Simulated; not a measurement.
CH₅BNSi (charge +1): single-point calculation

The run: single-point calculation of CH₅BNSi, charge +1. Method and program: RHF-CCSD(T), frozen core/def2-TZVPP.

The geometry is a minimum found at another level. The geometry comes from this level: PBE0-D4/def2-TZVP.

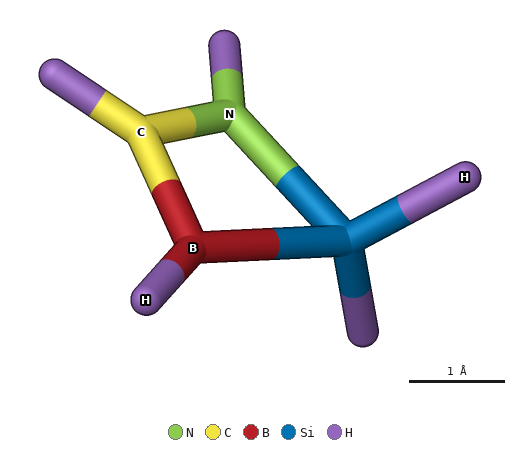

**Figure 1.** The structure (stick view, seen at a tilt).

**The input**
```yaml
crystal:
  periodic: [false, false, false]
  atoms:
    - {symbol: N, position_ang: [-0.059707, 0.852970, -0.574999]}
    - {symbol: C, position_ang: [0.466711, 0.926285, 0.598504]}
    - {symbol: B, position_ang: [0.368374, -0.583504, 1.148167]}
    - {symbol: Si, position_ang: [-0.497920, -0.980443, -0.643133]}
    - {symbol: H, position_ang: [-0.142956, 1.667932, -1.184720]}
    - {symbol: H, position_ang: [0.849933, 1.867201, 0.995045]}
    - {symbol: H, position_ang: [0.712704, -1.041550, 2.179656]}
    - {symbol: H, position_ang: [0.265462, -1.602430, -1.742751]}
    - {symbol: H, position_ang: [-1.962601, -1.106451, -0.775770]}
basis:
  gaussian: {orbitals: def2-TZVPP}
total_charge: 1
correlation: {method: ccsd_t}
```

Hardware: 2 threads of Arm Neoverse V1, 23 GiB of memory available, shared host.

Run as:
```bash
dft run in.yaml --threads 2 --pin off --events-out ev --progress --plain --max-ram 4352MiB
```

**The program's output**
```
Functional definition: HF
  name "HF"
  cite "Fock, Z. Phys. 61, 126 (1930) doi:10.1007/BF01340294"
  parent pbe
  exchange = exact_x
  correlation = 0
1201 factors; integrals over basis functions are off by at most 9.8e-4 eV
mean field evaluation 1: about -11114.9183 eV, gradient 4.1e1 eV
mean field evaluation 2: about -11115.1566 eV, gradient 4.1e1 eV
mean field evaluation 4: about -11119.2086 eV, gradient 4.5e0 eV
mean field evaluation 8: about -11119.2788 eV, gradient 1.8e-1 eV
mean field evaluation 16: about -11119.2790 eV, gradient 1.7e-6 eV
mean field -11119.27901816 eV, -408.6259669994 hartree, gradient 1.7e-6 eV, S^2 0.000000; 0 other end points of the search recorded, 0 dependent functions left out
8 core orbitals not correlated: weight in the atoms' cores, before any rotation towards them, 1.000 or more for the frozen orbitals, at most 0.000 for the correlated occupied ones
reference -11119.27901816 eV, -408.6259669994 hartree; 10, 10 occupied and 187, 187 virtual orbitals, 1201 factors
second order -14.81204352 eV of doubles, -0.00000000 eV of singles
cycle   1  -15.40762503 eV  change   -6.0e-1 eV  update   9.3e-2
cycle   2  -15.88428582 eV  change   -4.8e-1 eV  update   3.0e-2
cycle   3  -15.97922336 eV  change   -9.5e-2 eV  update   1.6e-2
cycle   4  -15.96836383 eV  change    1.1e-2 eV  update   4.5e-3
cycle   5  -15.97010952 eV  change   -1.7e-3 eV  update   2.1e-3
cycle   6  -15.97018080 eV  change   -7.1e-5 eV  update   5.9e-4
cycle   7  -15.96996587 eV  change    2.1e-4 eV  update   2.0e-4
cycle   8  -15.96999491 eV  change   -2.9e-5 eV  update   7.8e-5
cycle   9  -15.96999814 eV  change   -3.2e-6 eV  update   2.9e-5
cycle  10  -15.96997951 eV  change    1.9e-5 eV  update   1.1e-5
```

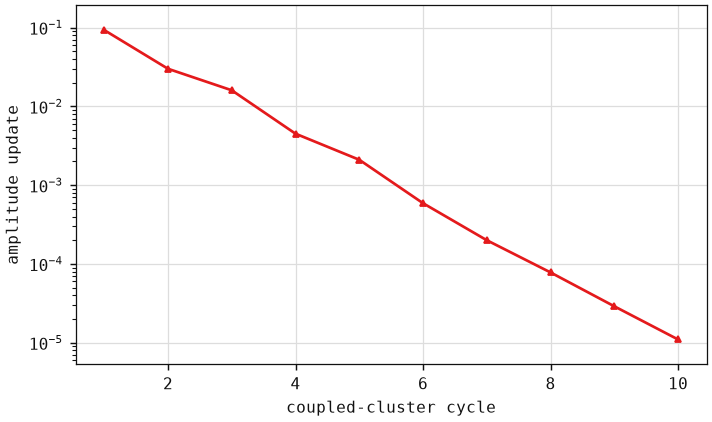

**Figure 2.** Convergence of the coupled-cluster equations: amplitude update against the coupled-cluster cycle. The residual falls at every step.

```
perturbative correction -0.68258594 eV, -0.0250845706 hartree
Total energy: -11135.93158361 eV, -409.2379374922 hartree
```

**Key numbers**

| quantity | value |
| --- | --- |
| outcome | converged |
| total energy | −11135.9316 eV |
| mean-field energy | −11119.2790 eV |
| CCSD correlation | −15.9700 eV |
| (T) correction | −0.6826 eV |
| T1 diagnostic | 0.014 |
| SCF solution under orbital rotations | stable |
| wall time | 58 s (CPU time 1.9 min) |
| peak memory | 2.6 GiB |
